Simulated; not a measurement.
# Charge state 0 of Sr_Si in Si3N4 (P6_3/m)

Aim: the structure, spin and electronic states of Sr_Si in Si3N4 (P6_3/m) with charge 0. The model is a cell of 126 host atoms with 1 Si taken out and 1 Sr put in.

Main program and level: unnamed code; plane-wave PAW DFT, PBEsol; relaxation and single points of a defect supercell.

## (1) The structure

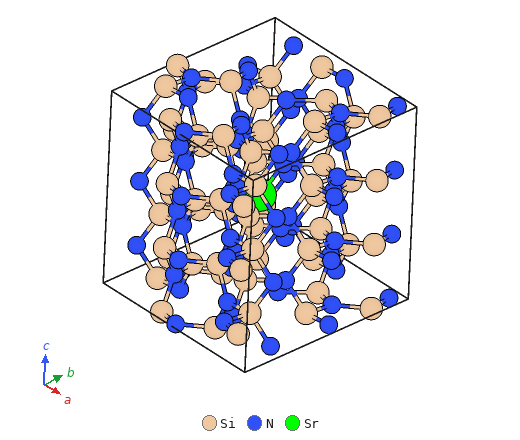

The cell as given, slightly off an axis (silicon light orange, nitrogen blue, strontium green). Some periodic images of atoms are drawn too.

The cell holds 126 atoms: 53 Si, 72 N and 1 Sr. Cell: a = 13.206 Å, b = 13.206 Å, c = 8.731 Å, α = 90.0°, β = 90.0°, γ = 120.0°. It derives from Si3N4 (space group P6_3/m). Nearest the centre at fractional (0.353, 0.473, 0.583): Sr44 at 0.00 Å, N62 at 1.73 Å, N113 at 1.74 Å, N71 at 1.74 Å, N67 at 1.74 Å, Si86 at 2.91 Å, Si2 at 2.91 Å, Si56 at 3.00 Å.

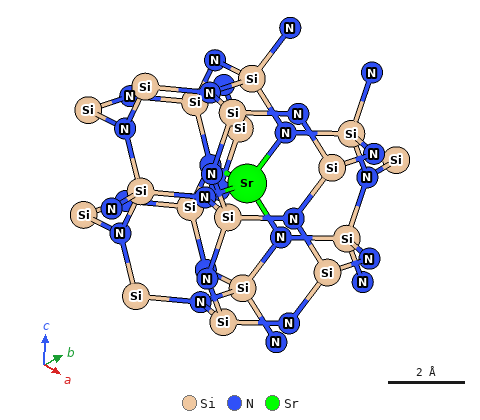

The atoms within 5 Å of the centre.

Screening for the image-charge correction: ε∞ = (4.29, 4.29, 4.37), ε0 = (8.29, 8.29, 8.25), from a response run on this crystal (DFPT, PBEsol) at that run's own cell.

The cell's shortest repeat is 8.7 Å.

## (2) Geometry, PBEsol

Random displacements of about 0.05 Å break the site symmetry at the start, so that the relaxation can reach a distorted minimum if there is one. Forces are taken at one point at (¼, ¼, ¼).

Contents of q0.relax/input.yaml:

```yaml
crystal:
  lattice:
    - [11.43668588, 6.60297367, 0.0]
    - [-11.43668588, 6.60297367, 0.0]
    - [0.0, 0.0, 8.73076733]
  atoms:
    - { symbol: Si, position: [0.01950046, 0.80655545, 0.25] }
    - { symbol: Si, position: [0.3528338, 0.47322211, 0.25] }
    - { symbol: Si, position: [0.68616713, 0.13988878, 0.25] }
    - { symbol: Si, position: [0.21294502, 0.01950046, 0.08333333] }
    - { symbol: Si, position: [0.54627835, 0.68616713, 0.08333333] }
    - { symbol: Si, position: [0.87961168, 0.3528338, 0.08333333] }
    - { symbol: Si, position: [0.13988878, 0.45372165, 0.08333333] }
    - { symbol: Si, position: [0.47322211, 0.12038832, 0.08333333] }
    - { symbol: Si, position: [0.80655545, 0.78705498, 0.08333333] }
    - { symbol: Si, position: [0.19344455, 0.21294502, 0.25] }
    - { symbol: Si, position: [0.52677789, 0.87961168, 0.25] }
    - { symbol: Si, position: [0.86011122, 0.54627835, 0.25] }
    - { symbol: Si, position: [0.12038832, 0.6471662, 0.25] }
    - { symbol: Si, position: [0.45372165, 0.31383287, 0.25] }
    - { symbol: Si, position: [0.78705498, 0.98049954, 0.25] }
    - { symbol: Si, position: [0.31383287, 0.86011122, 0.08333333] }
    - { symbol: Si, position: [0.6471662, 0.52677789, 0.08333333] }
    - { symbol: Si, position: [0.98049954, 0.19344455, 0.08333333] }
    - { symbol: "N", position: [0.0, 0.66666667, 0.25] }
    - { symbol: "N", position: [0.33333333, 0.33333333, 0.25] }
    - { symbol: "N", position: [0.66666667, 0.0, 0.25] }
    - { symbol: "N", position: [0.0, 0.33333333, 0.08333333] }
    - { symbol: "N", position: [0.33333333, 0.0, 0.08333333] }
    - { symbol: "N", position: [0.66666667, 0.66666667, 0.08333333] }
    - { symbol: "N", position: [0.21345843, 0.45653274, 0.25] }
    - { symbol: "N", position: [0.54679176, 0.12319941, 0.25] }
    - { symbol: "N", position: [0.8801251, 0.78986608, 0.25] }
    - { symbol: "N", position: [0.09025902, 0.8801251, 0.08333333] }
    - { symbol: "N", position: [0.42359235, 0.54679176, 0.08333333] }
    - { symbol: "N", position: [0.75692569, 0.21345843, 0.08333333] }
    - { symbol: "N", position: [0.12319941, 0.57640765, 0.08333333] }
    - { symbol: "N", position: [0.45653274, 0.24307431, 0.08333333] }
    - { symbol: "N", position: [0.78986608, 0.90974098, 0.08333333] }
    - { symbol: "N", position: [0.21013392, 0.09025902, 0.25] }
    - { symbol: "N", position: [0.54346726, 0.75692569, 0.25] }
    - { symbol: "N", position: [0.87680059, 0.42359235, 0.25] }
    - { symbol: "N", position: [0.1198749, 0.21013392, 0.08333333] }
    - { symbol: "N", position: [0.45320824, 0.87680059, 0.08333333] }
    - { symbol: "N", position: [0.78654157, 0.54346726, 0.08333333] }
    - { symbol: "N", position: [0.24307431, 0.78654157, 0.25] }
    - { symbol: "N", position: [0.57640765, 0.45320824, 0.25] }
    - { symbol: "N", position: [0.90974098, 0.1198749, 0.25] }
    - { symbol: Si, position: [0.01950046, 0.80655545, 0.58333333] }
    - { symbol: Sr, position: [0.3528338, 0.47322211, 0.58333333] }
    - { symbol: Si, position: [0.68616713, 0.13988878, 0.58333333] }
    - { symbol: Si, position: [0.21294502, 0.01950046, 0.41666667] }
    - { symbol: Si, position: [0.54627835, 0.68616713, 0.41666667] }
    - { symbol: Si, position: [0.87961168, 0.3528338, 0.41666667] }
    - { symbol: Si, position: [0.13988878, 0.45372165, 0.41666667] }
    - { symbol: Si, position: [0.47322211, 0.12038832, 0.41666667] }
    - { symbol: Si, position: [0.80655545, 0.78705498, 0.41666667] }
    - { symbol: Si, position: [0.19344455, 0.21294502, 0.58333333] }
    - { symbol: Si, position: [0.52677789, 0.87961168, 0.58333333] }
    - { symbol: Si, position: [0.86011122, 0.54627835, 0.58333333] }
    - { symbol: Si, position: [0.12038832, 0.6471662, 0.58333333] }
    - { symbol: Si, position: [0.45372165, 0.31383287, 0.58333333] }
    - { symbol: Si, position: [0.78705498, 0.98049954, 0.58333333] }
    - { symbol: Si, position: [0.31383287, 0.86011122, 0.41666667] }
    - { symbol: Si, position: [0.6471662, 0.52677789, 0.41666667] }
    - { symbol: Si, position: [0.98049954, 0.19344455, 0.41666667] }
    - { symbol: "N", position: [0.0, 0.66666667, 0.58333333] }
    - { symbol: "N", position: [0.33333333, 0.33333333, 0.58333333] }
    - { symbol: "N", position: [0.66666667, 0.0, 0.58333333] }
    - { symbol: "N", position: [0.0, 0.33333333, 0.41666667] }
    - { symbol: "N", position: [0.33333333, 0.0, 0.41666667] }
    - { symbol: "N", position: [0.66666667, 0.66666667, 0.41666667] }
    - { symbol: "N", position: [0.21345843, 0.45653274, 0.58333333] }
    - { symbol: "N", position: [0.54679176, 0.12319941, 0.58333333] }
    - { symbol: "N", position: [0.8801251, 0.78986608, 0.58333333] }
    - { symbol: "N", position: [0.09025902, 0.8801251, 0.41666667] }
    - { symbol: "N", position: [0.42359235, 0.54679176, 0.41666667] }
    - { symbol: "N", position: [0.75692569, 0.21345843, 0.41666667] }
    - { symbol: "N", position: [0.12319941, 0.57640765, 0.41666667] }
    - { symbol: "N", position: [0.45653274, 0.24307431, 0.41666667] }
    - { symbol: "N", position: [0.78986608, 0.90974098, 0.41666667] }
    - { symbol: "N", position: [0.21013392, 0.09025902, 0.58333333] }
    - { symbol: "N", position: [0.54346726, 0.75692569, 0.58333333] }
    - { symbol: "N", position: [0.87680059, 0.42359235, 0.58333333] }
    - { symbol: "N", position: [0.1198749, 0.21013392, 0.41666667] }
    - { symbol: "N", position: [0.45320824, 0.87680059, 0.41666667] }
    - { symbol: "N", position: [0.78654157, 0.54346726, 0.41666667] }
    - { symbol: "N", position: [0.24307431, 0.78654157, 0.58333333] }
    - { symbol: "N", position: [0.57640765, 0.45320824, 0.58333333] }
    - { symbol: "N", position: [0.90974098, 0.1198749, 0.58333333] }
    - { symbol: Si, position: [0.01950046, 0.80655545, 0.91666667] }
    - { symbol: Si, position: [0.3528338, 0.47322211, 0.91666667] }
    - { symbol: Si, position: [0.68616713, 0.13988878, 0.91666667] }
    - { symbol: Si, position: [0.21294502, 0.01950046, 0.75] }
    - { symbol: Si, position: [0.54627835, 0.68616713, 0.75] }
    - { symbol: Si, position: [0.87961168, 0.3528338, 0.75] }
    - { symbol: Si, position: [0.13988878, 0.45372165, 0.75] }
    - { symbol: Si, position: [0.47322211, 0.12038832, 0.75] }
    - { symbol: Si, position: [0.80655545, 0.78705498, 0.75] }
    - { symbol: Si, position: [0.19344455, 0.21294502, 0.91666667] }
    - { symbol: Si, position: [0.52677789, 0.87961168, 0.91666667] }
    - { symbol: Si, position: [0.86011122, 0.54627835, 0.91666667] }
    - { symbol: Si, position: [0.12038832, 0.6471662, 0.91666667] }
    - { symbol: Si, position: [0.45372165, 0.31383287, 0.91666667] }
    - { symbol: Si, position: [0.78705498, 0.98049954, 0.91666667] }
    - { symbol: Si, position: [0.31383287, 0.86011122, 0.75] }
    - { symbol: Si, position: [0.6471662, 0.52677789, 0.75] }
    - { symbol: Si, position: [0.98049954, 0.19344455, 0.75] }
    - { symbol: "N", position: [0.0, 0.66666667, 0.91666667] }
    - { symbol: "N", position: [0.33333333, 0.33333333, 0.91666667] }
    - { symbol: "N", position: [0.66666667, 0.0, 0.91666667] }
    - { symbol: "N", position: [0.0, 0.33333333, 0.75] }
    - { symbol: "N", position: [0.33333333, 0.0, 0.75] }
    - { symbol: "N", position: [0.66666667, 0.66666667, 0.75] }
    - { symbol: "N", position: [0.21345843, 0.45653274, 0.91666667] }
    - { symbol: "N", position: [0.54679176, 0.12319941, 0.91666667] }
    - { symbol: "N", position: [0.8801251, 0.78986608, 0.91666667] }
    - { symbol: "N", position: [0.09025902, 0.8801251, 0.75] }
    - { symbol: "N", position: [0.42359235, 0.54679176, 0.75] }
    - { symbol: "N", position: [0.75692569, 0.21345843, 0.75] }
    - { symbol: "N", position: [0.12319941, 0.57640765, 0.75] }
    - { symbol: "N", position: [0.45653274, 0.24307431, 0.75] }
    - { symbol: "N", position: [0.78986608, 0.90974098, 0.75] }
    - { symbol: "N", position: [0.21013392, 0.09025902, 0.91666667] }
    - { symbol: "N", position: [0.54346726, 0.75692569, 0.91666667] }
    - { symbol: "N", position: [0.87680059, 0.42359235, 0.91666667] }
    - { symbol: "N", position: [0.1198749, 0.21013392, 0.75] }
    - { symbol: "N", position: [0.45320824, 0.87680059, 0.75] }
    - { symbol: "N", position: [0.78654157, 0.54346726, 0.75] }
    - { symbol: "N", position: [0.24307431, 0.78654157, 0.91666667] }
    - { symbol: "N", position: [0.57640765, 0.45320824, 0.91666667] }
    - { symbol: "N", position: [0.90974098, 0.1198749, 0.91666667] }
  host:
    repeats: [1, 1, 3]
    atoms:
      - { symbol: Si, position: [0.01950046, 0.80655545, 0.75] }
      - { symbol: Si, position: [0.3528338, 0.47322211, 0.75] }
      # ... 40 more atoms of the perfect host
basis:
  ecutwfc: 420
  xc_grid: 2
hamiltonian:
  xc: pbesol
  pseudopotentials: { kind: paw, paw: { folder: soft_1 }, xc_functional: pbe }
kpoints:
  mp_grid: { grid: [1, 1, 1], shift: [0.25, 0.25, 0.25] }
scf:
  occupations: { method: fixed }
  max_iter: 100
output:
  forces: true
  charged_corrections:
    epsilon: [4.29, 4.29, 4.37]
    static_epsilon: [8.29, 8.29, 8.25]
    defect_position: [0.352834, 0.473222, 0.583333]
relax:
  f_tol: 0.02
  max_steps: 80
  random_displacement: { amplitude: 0.05, seed: 3149 }
checkpoint:
  write: "../q0.relax.run"
  compress: false
  write_wavefunctions: true
  write_every: 100000
```

Launch:

```console
dft run input.yaml --threads 4 --pin off --max-ram 15073MiB --backend cpu --events-out ev --progress --plain --runs-dir out
```

Numbers of over 12 decimals in the logs are rounded to 6 here.

The program printed:

```text
[... repeated set-up lines and file paths are left out, and long positions are rounded to six places ...]
Engine: dft, aarch64-unknown-linux-gnu
Pseudopotentials: kind: paw
Pseudopotential: Si, paw, valence charge 4, recommended cutoff 420 eV (normal), soft_1/Si.paw
Pseudopotential: N, paw, valence charge 5, recommended cutoff 420 eV (normal), soft_1/N.paw
Pseudopotential: Sr, paw, valence charge 10, recommended cutoff 420 eV (normal), soft_1/Sr.paw
Functional definition: PBEsol
  exchange = pbesol_x
  correlation = pbesol_c
Crystal: 126 atoms, lattice volume = 1318.628 Å³
Basis set: ecut = 420 eV, 25805 PW (Γ), exchange–correlation on 180×180×120 points (8 copies of the dense FFT grid, shifted against one another)
Bands: 417, of which v1, the nominal top of the filled ones, is band 291 counted from 1 (290 counted from 0)
Symmetry: 1 space group operations
k-points: 1
Non-local potential: Si, projectors of the file, l = 0: 2, l = 1: 2, l = 2: 1
Non-local potential: N, projectors of the file, l = 0: 2, l = 1: 2, l = 2: 1
Non-local potential: Sr, projectors of the file, l = 0: 3, l = 1: 2, l = 2: 2
PAW form: soft (Blöchl's): semilocal exchange-correlation on the pseudo side does not see the compensation charge
PAW frozen core: Si, regenerated for the run's functional, and the local potential with it (the file was generated under x = pbe(κ = 0.804, μ = 0.219515), c = pbe(β = 0.066725))
PAW frozen core: N, regenerated for the run's functional, and the local potential with it (the file was generated under x = pbe(κ = 0.804, μ = 0.219515), c = pbe(β = 0.066725))
PAW frozen core: Sr, regenerated for the run's functional, and the local potential with it (the file was generated under x = pbe(κ = 0.804, μ = 0.219515), c = pbe(β = 0.066725))
PAW one-centre angular grid: Si, 110 points (default); XC on 64 Gauss nodes
PAW one-centre angular grid: N, 110 points (default); XC on 64 Gauss nodes
PAW one-centre angular grid: Sr, 110 points (default); XC on 64 Gauss nodes
Initial density: superposition of atomic densities (chi_scale 0.1, normalization cell, long waves kept (reshape's long-wave potential 0.39 eV rms))
Initial wavefunctions: pseudopotential atomic-orbital guess
Functional: x = pbesol(κ = 0.804, μ = 0.123457), c = pbesol(β = 0.046)
SCF iter   1: F=—  HF=-63922.572992 eV  |F-HF|=—  |Δ(HF+E_count)|=         —  Δρ=1.51e-1  dr2=3.71e2  ethr=3.10e-3  ⟨swp⟩=8.0  Hψ=1582  notcnv=0  defer=123
preconditioner: auto → Resta (q_TF=auto, 2.381 Å⁻¹)  ε∞=3.6  [insulator: Δε(μ)=0.073 eV  Ē_g=15.348 eV  n_scr=282 (ndim 8)  ℏωp=24.6 eV  f_vac=0.009  ε∞_Penn≈3.6]
SCF iter   2: F=—  HF=-63815.813533 eV  |F-HF|=—  |Δ(HF+E_count)|=    1.07e2  Δρ=5.19e-2  dr2=2.30e1  ethr=3.10e-3  ⟨swp⟩=5.0  Hψ=949  notcnv=0  defer=124
SCF iter   3: F=—  HF=-63811.236948 eV  |F-HF|=—  |Δ(HF+E_count)|=    4.58e0  Δρ=2.72e-2  dr2=5.92e0  ethr=3.10e-3  ⟨swp⟩=3.0  Hψ=723  notcnv=0  defer=123
SCF iter   4: F=—  HF=-63811.506045 eV  |F-HF|=—  |Δ(HF+E_count)|=   2.69e-1  Δρ=2.38e-2  dr2=6.84e0  ethr=1.02e-3  ⟨swp⟩=5.0  Hψ=600  notcnv=0  defer=123
SCF iter   5: F=—  HF=-63810.479696 eV  |F-HF|=—  |Δ(HF+E_count)|=    1.03e0  Δρ=8.56e-3  dr2=7.93e-1  ethr=1.02e-3  ⟨swp⟩=3.0  Hψ=720  notcnv=0  defer=123
SCF iter   6: F=—  HF=-63810.403840 eV  |F-HF|=—  |Δ(HF+E_count)|=   7.59e-2  Δρ=8.57e-3  dr2=5.45e-1  ethr=1.36e-4  ⟨swp⟩=3.0  Hψ=588  notcnv=0  defer=124
SCF iter   7: F=—  HF=-63810.563718 eV  |F-HF|=—  |Δ(HF+E_count)|=   1.60e-1  Δρ=1.24e-2  dr2=1.12e0  ethr=9.36e-5  ⟨swp⟩=3.0  Hψ=591  notcnv=0  defer=124
SCF iter   8: F=—  HF=-63810.474944 eV  |F-HF|=—  |Δ(HF+E_count)|=   8.88e-2  Δρ=9.98e-3  dr2=7.19e-1  ethr=9.36e-5  ⟨swp⟩=3.0  Hψ=515  notcnv=0  defer=124
SCF iter   9: F=—  HF=-63810.400212 eV  |F-HF|=—  |Δ(HF+E_count)|=   7.47e-2  Δρ=4.76e-3  dr2=1.95e-1  ethr=9.36e-5  ⟨swp⟩=3.0  Hψ=588  notcnv=0  defer=124
[...]
SCF 1 converged in 29 iterations: F = -63810.388419 eV  dr2 = 1.21e-6
[... from here on, the SCF cycles and remarks between the steps are left out, and one step in 2 is shown ...]
relax step   1: F+E_penalty+E_count = -63810.38841895 eV  Δ(F+E_penalty+E_count) = +0.000e0 eV  max|allowed force component| = 1.408e1 eV/Å  Δτ_max = 0.0000 Å  (29 SCF iters, dr2 threshold 1.00e-5 eV, accepted)
relax step   2: F+E_penalty+E_count = -63820.22274104 eV  Δ(F+E_penalty+E_count) = -9.834e0 eV  max|allowed force component| = 7.603e0 eV/Å  Δτ_max = 0.1948 Å  (8 SCF iters, dr2 threshold 1.00e-4 eV, accepted)
relax step   4: F+E_penalty+E_count = -63826.46266034 eV  Δ(F+E_penalty+E_count) = -1.484e0 eV  max|allowed force component| = 5.722e-1 eV/Å  Δτ_max = 0.1948 Å  (14 SCF iters, dr2 threshold 1.00e-4 eV, accepted)
relax step   6: F+E_penalty+E_count = -63826.72470606 eV  Δ(F+E_penalty+E_count) = -6.114e-2 eV  max|allowed force component| = 3.597e-1 eV/Å  Δτ_max = 0.1248 Å  (11 SCF iters, dr2 threshold 4.51e-5 eV, accepted)
relax step   8: F+E_penalty+E_count = -63826.75867675 eV  Δ(F+E_penalty+E_count) = -3.480e-3 eV  max|allowed force component| = 4.673e-2 eV/Å  Δτ_max = 0.0181 Å  (8 SCF iters, dr2 threshold 4.72e-6 eV, accepted)
relax step  10: F+E_penalty+E_count = -63826.75989293 eV  Δ(F+E_penalty+E_count) = -2.612e-4 eV  max|allowed force component| = 1.359e-2 eV/Å  Δτ_max = 0.0082 Å  (9 SCF iters, accepted)
NSCF: frozen V_eff on 1 k-points
[...]
SCF converged after 9 iterations
Free energy (F): -63826.759893 eV
Harris-Foulkes:  -63826.759893 eV  (|F-HF|=1.14e-8)
Internal energy: -63826.759893 eV  (E = F + TS)
E sigma→0 (E₀):  -63826.759893 eV
Fermi energy:    8.199552 eV
--- Per-component energies (eV) ---
  E_band       = 467.478815
  E_kinetic    = 12169.675722
  E_local      = -18770.371384  (includes V_loc(G=0)·N_el)
  E_nonlocal   = 3895.145784
  E_hartree    = 6532.530447
  E_xc         = -7500.960722
  E_vxc        = -8250.826394  (∫ρ·V_xc dr)
  E_paw        = -37939.260060  (= ΣΔE_a)
  E_vpaw       = -1641.270269  (= ΣTr[D̂ρ^β])
  E_aug_tail   = 0.064766  (compensation charges beyond the density's cutoff)
  E_ewald      = -22217.414627
  E_core_change = 3.830180  (= ΣΔE_core)
  E_smearing   = -0.000000  (= −TS)
  E_closure    = -0.000000  (closes the sum)
  Σ components = -63826.759893   (vs F -63826.759893, Δ=0.00e0)
--- Forces (eV/Å), atoms counted from 1 ---
  atom   1  Si     0.00154211     0.00059634    -0.00119911
  atom   2  Si     0.00763860    -0.00294715    -0.00020939
  [... 41 atoms left out ...]
  atom  44  Sr    -0.00112367    -0.00040678    -0.00317089
  [... 2 atoms left out ...]
  atom  47  Si     0.00757620     0.00391067    -0.00063180
  [... 4 atoms left out ...]
  atom  52  Si    -0.00418974     0.00285072    -0.00495225
  [... 3 atoms left out ...]
  atom  56  Si     0.00001380    -0.00474303    -0.00359829
  [... 5 atoms left out ...]
  atom  62  N     -0.00082056     0.00625069     0.00670719
  [... 4 atoms left out ...]
  atom  67  N     -0.00206605    -0.00048468     0.00228975
  [... 3 atoms left out ...]
  atom  71  N     -0.01359237     0.00495215     0.00048989
  [... 14 atoms left out ...]
  atom  86  Si    -0.00183658    -0.00461177     0.00092156
  [... 26 atoms left out ...]
  atom 113  N      0.00289846     0.00247671     0.00757016
  [... 13 atoms left out ...]
  max |Σ_I F_I| component: 5.65e-5 eV/Å
--- Band table (eV) ---
  k-point 0: bands = ["-23.6982", "-9.8159", "-9.6754", "-9.5342", [... 409 left out ...] "17.2132", "17.2457", "17.2934", "17.3164"]
--- Relaxed structure (10 steps of the walk, 10 accepted, 0 SCFs on fresh bases) ---
  F+E_penalty+E_count = -63826.75989293 eV   max|allowed force component| = 1.359e-2 eV/Å
  atoms:
    - { symbol: Si, position: [0.017952, 0.804856, 0.247674] }
    - { symbol: Si, position: [0.350556, 0.480896, 0.236228] }
    [... 41 atoms left out ...]
    - { symbol: Sr, position: [0.365327, 0.453198, 0.553254] }
    [... 2 atoms left out ...]
    - { symbol: Si, position: [0.557382, 0.700510, 0.408918] }
    [... 4 atoms left out ...]
    - { symbol: Si, position: [0.178130, 0.192606, 0.587838] }
    [... 3 atoms left out ...]
    - { symbol: Si, position: [0.463724, 0.301635, 0.589067] }
    [... 5 atoms left out ...]
    - { symbol: N, position: [0.323628, 0.273953, 0.605153] }
    [... 4 atoms left out ...]
    - { symbol: N, position: [0.195091, 0.452871, 0.581774] }
    [... 3 atoms left out ...]
    - { symbol: N, position: [0.430338, 0.580602, 0.369659] }
    [... 14 atoms left out ...]
    - { symbol: Si, position: [0.352798, 0.477907, 0.911469] }
    [... 26 atoms left out ...]
    - { symbol: N, position: [0.436910, 0.558164, 0.769600] }
    [... 13 atoms left out ...]
```

It took 7.4 min on 4 threads of Arm Neoverse V1, shared host; peak memory 3.1 GiB; 28 min of CPU time.

(Continued in part 2 of 2.)

[Logs are printed without paths, hosts, clocks, repeated set-up lines and the standing remarks that a program may print on its own settings, such as how far it seeks lower states.]

[Hosts, paths, dates, database ids (printed as entryN), source tags and the programs' standing remarks are cut or masked in the printed files.]

[A defect's name tells the site on which it was built; relaxed atoms can leave that site.]

[For some hosts the program warned that the k-mesh of the response run may be too coarse for force constants and the static dielectric constant; such warnings are not shown here.]
